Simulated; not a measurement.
# Counting the atoms in a cell of SrRu₂As₂

SrRu₂As₂ in the tetragonal space group I4/mmm, with a = 4.148 Å and c = 10.454 Å. The picture shows the structure after relaxing cell and atoms with PBEsol with D3(BJ) dispersion.

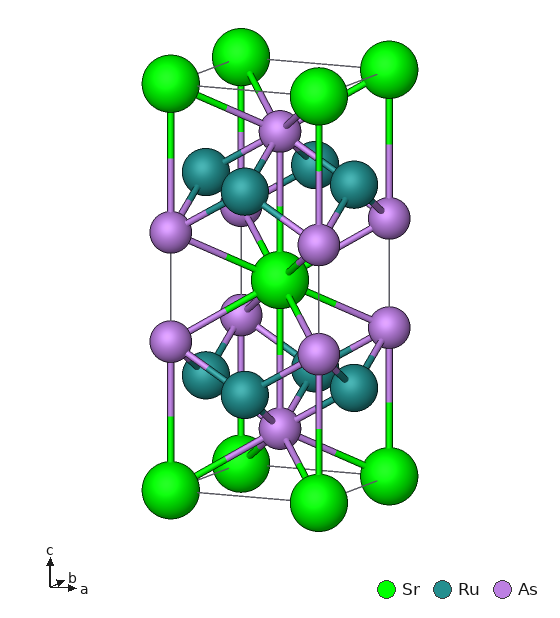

The picture shows more atoms than one cell owns: a corner is shared by eight cells, an edge by four and a face by two. That gives:

| element | place | drawn | share of each | atoms |
| --- | --- | --- | --- | --- |
| Sr | at a corner | 8 | 1/8 | 1 |
| Sr | inside | 1 | 1 | 1 |
| Ru | on a face | 8 | 1/2 | 4 |
| As | on an edge | 8 | 1/4 | 2 |
| As | inside | 2 | 1 | 2 |

So the cell holds 2 Sr, 4 Ru and 4 As, which is two formula units of SrRu₂As₂.

Its volume is 179.87 Å³ and the atoms in it weigh 879.21 u, so the density is 879.21 × 1.6605 / 179.87 = 8.12 g/cm³.

Run time: 59 s on 4 threads of Arm Neoverse V1, shared host (cell relaxation, PBEsol+D3(BJ), SrAs2Ru2, 5 atoms, k-mesh 10×10×10, cutoff 420 eV).
